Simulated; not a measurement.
## CeRhSi$_{3}$: single-point calculation

System: CeRhSi$_{3}$ (I4mm, 5 atoms in the cell).
Method: DFT PBE, scalar-relativistic, plane waves, PAW, no spin polarisation.

The structure derives from a Materials Project entry. Figures and captions count atoms from 1; the log counts them from 0 in places.

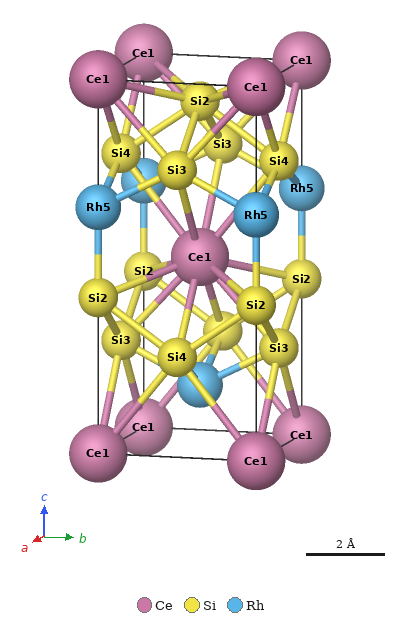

**Figure 1.** The input geometry (ball-and-stick view of the cell 2 times as large as that of the calculation, set on its symmetry axes, seen slightly off an axis; atoms are numbered from 1 in the order of the input).

## Results in brief

| quantity | value |
| --- | --- |
| outcome | converged |
| space group (tolerance 0.01 Å) | I4mm (107) |
| electrons treated | 41 |
| free energy | −14890.0165 eV |
| Fermi energy | 13.618 eV |
| gap on the k-point mesh | none (metallic) |
| pressure | −0.05 GPa |
| largest force (length of the vector) | 0.005 eV/Å |
| hardware | 4 threads of AMD EPYC (Zen 4), 64 GiB of memory available, shared host |
| wall time | 9.6 s (CPU time 37 s) |
| peak memory | 0.86 GiB |

The f shell of Ce is treated without spin polarisation, U or localised f states, so volume, moduli and energies can differ much from those of the real material.

## The input
```yaml
crystal:
  lattice:
    - [-2.1142096629, 2.1142096629, 4.8836524038]
    - [2.1142096629, -2.1142096629, 4.8836524038]
    - [2.1142096629, 2.1142096629, -4.8836524038]
  atoms:
    - { symbol: Ce, position: [9.33001e-05, 9.33001e-05, 0.0] }
    - { symbol: Si, position: [0.4167183972, 0.4167183972, 0.0] }
    - { symbol: Si, position: [0.2669748959, 0.7669748959, 0.5] }
    - { symbol: Si, position: [0.7669748959, 0.2669748959, 0.5] }
    - { symbol: Rh, position: [0.6582385109, 0.6582385109, 0.0] }
basis:
  ecutwfc: 420
  ecutrho_ratio: 4
kpoints:
  mp_grid: { grid: [14, 14, 14] }
hamiltonian:
  xc: pbe
scf:
  occupations: { method: gaussian, width: 0.05 }
output:
  forces: true
  stress: true
  eigenvalues: true
```

Run as:
```bash
dft run input.yaml --threads 4 --pin off --max-ram 10240MiB --backend cpu --events-out ev --progress --plain --runs-dir out
```

## Output
```
band count auto-derived: 31 (N_el = 41.0; filled up to band 21; 26 by the electrons, moments and atoms)
Engine: dft, x86_64-unknown-linux-gnu
Pseudopotentials: kind: paw
Pseudopotential: Ce, paw, valence charge 12, recommended cutoff 420 eV (normal), Ce.paw
Pseudopotential: Si, paw, valence charge 4, recommended cutoff 420 eV (normal), Si.paw
Pseudopotential: Rh, paw, valence charge 17, recommended cutoff 420 eV (normal), Rh.paw
Functional definition: PBE
  parameter kappa = 0.804
  parameter beta = 0.06672455060314922
  exchange = pbe_x(kappa = kappa, mu = beta*pi^2/3)
  correlation = pbe_c(beta = beta)
Crystal: 5 atoms, lattice volume = 87.317 Å³
Basis set: ecut = 420 eV, 1677 PW (Γ), exchange–correlation on 80×80×80 points (8 copies of the dense FFT grid, shifted against one another)
Bands: 31, of which v1, the nominal top of the filled ones, is band 21 counted from 1 (20 counted from 0)
Symmetry: 8 space group operations
Space group: I4mm (ITA 107), of the structure as read, at distance tolerance 4.4e-5 Å
k-points: 244 of 2744 (time reversal used)
Non-local potential: Ce, projectors of the file, l = 0: 3, l = 1: 2, l = 2: 2, l = 3: 3
Non-local potential: Si, projectors of the file, l = 0: 2, l = 1: 2, l = 2: 2
Non-local potential: Rh, projectors of the file, l = 0: 3, l = 1: 2, l = 2: 2, l = 3: 1
PAW form: soft (Blöchl's): semilocal exchange-correlation on the pseudo side does not see the compensation charge
PAW one-centre angular grid: Ce, 590 points (default); XC on 64 Gauss nodes
PAW one-centre angular grid: Si, 110 points (default); XC on 64 Gauss nodes
PAW one-centre angular grid: Rh, 590 points (default); XC on 64 Gauss nodes
Initial density: superposition of atomic densities (neutral atoms: chi_scale 0, normalization atom), corrected by the library's trained network
Initial wavefunctions: pseudopotential atomic-orbital guess
Functional: x = pbe(κ = 0.804, μ = 0.2195149727645171), c = pbe(β = 0.06672455060314922)
SCF iter   1: F=—  HF=-14890.022742 eV  |F-HF|=—  |Δ(HF+E_count)|=         —  Δρ=8.63e-3  dr2=6.28e-2  ethr=1.77e-3  ⟨swp⟩=6.2  Hψ=34336  notcnv=0
preconditioner: auto → Kerker (q_TF=auto, 2.405 Å⁻¹)  [metal: Δε(μ)=0.009 eV  Ē_g=7.947 eV  σ=0.050 eV  W_gap=0.10  n_scr=14 (ndim 8)  ℏωp=22.1 eV  f_vac=0.001  D(μ)=4.07/eV (n_scr^D=32)]
SCF iter   2: F=—  HF=-14890.017670 eV  |F-HF|=—  |Δ(HF+E_count)|=   5.07e-3  Δρ=5.79e-3  dr2=3.27e-2  ethr=1.53e-4  ⟨swp⟩=2.0  Hψ=12154  notcnv=0  defer=436
SCF iter   3: F=—  HF=-14890.016767 eV  |F-HF|=—  |Δ(HF+E_count)|=   9.03e-4  Δρ=1.17e-3  dr2=1.04e-3  ethr=7.97e-5  ⟨swp⟩=2.0  Hψ=8778  notcnv=0  defer=436
SCF iter   4: F=—  HF=-14890.016511 eV  |F-HF|=—  |Δ(HF+E_count)|=   2.56e-4  Δρ=7.44e-4  dr2=5.59e-4  ethr=2.54e-6  ⟨swp⟩=2.4  Hψ=11029  notcnv=0  defer=436
SCF iter   5: F=—  HF=-14890.016488 eV  |F-HF|=—  |Δ(HF+E_count)|=   2.30e-5  Δρ=2.98e-4  dr2=9.09e-5  ethr=1.36e-6  ⟨swp⟩=2.0  Hψ=8106  notcnv=0  defer=436
SCF iter   6: F=—  HF=-14890.016480 eV  |F-HF|=—  |Δ(HF+E_count)|=   7.87e-6  Δρ=2.24e-4  dr2=5.06e-5  ethr=2.22e-7  ⟨swp⟩=1.0  Hψ=6958  notcnv=0  defer=450
SCF iter   7: F=—  HF=-14890.016476 eV  |F-HF|=—  |Δ(HF+E_count)|=   3.67e-6  Δρ=8.33e-5  dr2=7.53e-6  ethr=1.23e-7  ⟨swp⟩=1.0  Hψ=6903  notcnv=0  defer=450
SCF iter   8: F=—  HF=-14890.016476 eV  |F-HF|=—  |Δ(HF+E_count)|=   5.68e-7  Δρ=1.70e-5  dr2=3.72e-7  ethr=1.84e-8  ⟨swp⟩=1.1  Hψ=6955  notcnv=0  defer=450
SCF iter   9: F=-14890.016476 eV  HF=-14890.016476 eV  |F-HF|=6.22e-8  |Δ(HF+E_count)|=   2.45e-8  Δρ=7.24e-6  dr2=6.36e-8  ethr=2.44e-10  ⟨swp⟩=8.4  Hψ=28884  notcnv=0
SCF 1 converged in 9 iterations: F = -14890.016476 eV  dr2 = 6.36e-8
  greatest PAW one-centre occupation: 1.000 electrons in one spin orbital (limit 2), on the Rh atom at site 4 (counted from 0), in its partial waves of l = 0
SCF converged after 9 iterations
Free energy (F): -14890.016476 eV
Harris-Foulkes:  -14890.016476 eV  (|F-HF|=6.22e-8)
Internal energy: -14890.010363 eV  (E = F + TS)
E sigma→0 (E₀):  -14890.013419 eV
Entropy (-TS):   -0.006113 eV (-1.223 meV/atom)
Fermi energy:    13.618013 eV
--- Per-component energies (eV) ---
  E_band       = -160.445991
  E_kinetic    = 1073.942721
  E_local      = -3097.414609  (includes V_loc(G=0)·N_el)
  E_nonlocal   = 384.871151
  E_hartree    = 1196.715000
  E_xc         = -616.143384
  E_vxc        = -673.886325  (∫ρ·V_xc dr)
  E_paw        = -10602.086534  (= ΣΔE_a)
  E_vpaw       = -241.394214  (= ΣTr[D̂ρ^β])
  E_aug_tail   = 0.000931  (compensation charges beyond the density's cutoff)
  E_ewald      = -3229.895639
  E_smearing   = -0.006113  (= −TS)
  E_closure    = 0.000000  (closes the sum)
  Σ components = -14890.016476   (vs F -14890.016476, Δ=0.00e0)
--- Forces (eV/Å), atoms counted from 1 ---
  atom   1  Ce     0.00000000     0.00000000    -0.00494598
  atom   2  Si     0.00000000    -0.00000000     0.00384284
  atom   3  Si    -0.00000000     0.00000000    -0.00113633
  atom   4  Si     0.00000000    -0.00000000    -0.00113633
  atom   5  Rh    -0.00000000     0.00000000     0.00326143
  max |Σ_I F_I| component: 1.14e-4 eV/Å
--- Stress (GPa, compression-positive) ---
       -0.023183      -0.000000       0.000000
       -0.000000      -0.023183      -0.000000
        0.000000      -0.000000      -0.116702
  P = ⅓ Tr σ = -0.0544 GPa (-0.544 kbar)
--- Band table (eV; the first three rows and the last of 244) ---
  k-point 0: bands = ["-65.1967", "-33.1408", "-33.1289", "-33.1289", "-21.0205", "-4.0209", "-3.7685", "-3.7685", "1.8401", "7.0248", "7.2156", "8.4822", "8.4822", "9.9637", "10.1938", "10.5361", "10.8787", "11.8018", "11.8018", "13.2867", "13.2867", "13.9119", "13.9119", "13.9305", "13.9971", "14.0298", "14.6872", "14.9911", "14.9911", "15.2069", "16.1664"]
  k-point 1: bands = ["-65.1967", "-33.1408", "-33.1290", "-33.1290", "-21.0191", "-4.0174", "-3.7883", "-3.7812", "1.9370", "6.9830", "7.0318", "8.3689", "8.5952", "10.0962", "10.4008", "10.4843", "10.8029", "11.8604", "11.9337", "12.9348", "13.2296", "13.9048", "13.9080", "13.9452", "13.9902", "14.0351", "14.4485", "14.6819", "14.9239", "15.6684", "16.7098"]
  k-point 2: bands = ["-65.1967", "-33.1407", "-33.1294", "-33.1294", "-21.0152", "-4.0084", "-3.8387", "-3.8163", "2.2130", "6.5156", "7.0030", "8.2271", "8.8126", "10.2065", "10.3706", "10.6956", "10.8112", "11.8520", "12.0478", "12.5024", "13.1260", "13.8856", "13.8936", "13.9642", "13.9688", "14.0288", "14.2338", "14.5114", "15.0646", "16.3035", "16.9513"]
  k-point 243: bands = ["-65.1967", "-33.1410", "-33.1289", "-33.1289", "-21.0187", "-4.1442", "-3.7731", "-3.7731", "2.6729", "5.7476", "6.8904", "8.8921", "8.8921", "9.0271", "10.6021", "11.0136", "11.0136", "11.1955", "13.3006", "13.6778", "13.8259", "13.8259", "13.9625", "14.0021", "14.1683", "14.1683", "14.5174", "14.5174", "15.1819", "15.4670", "15.8275"]
```

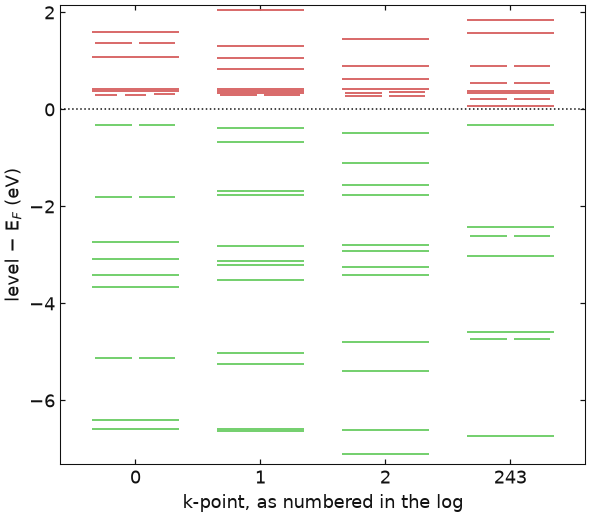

**Figure 2.** Kohn–Sham levels near the Fermi level (dotted) at the few k-points that the log prints; levels within 0.02 eV of each other stand side by side. The system is metallic on the full mesh.
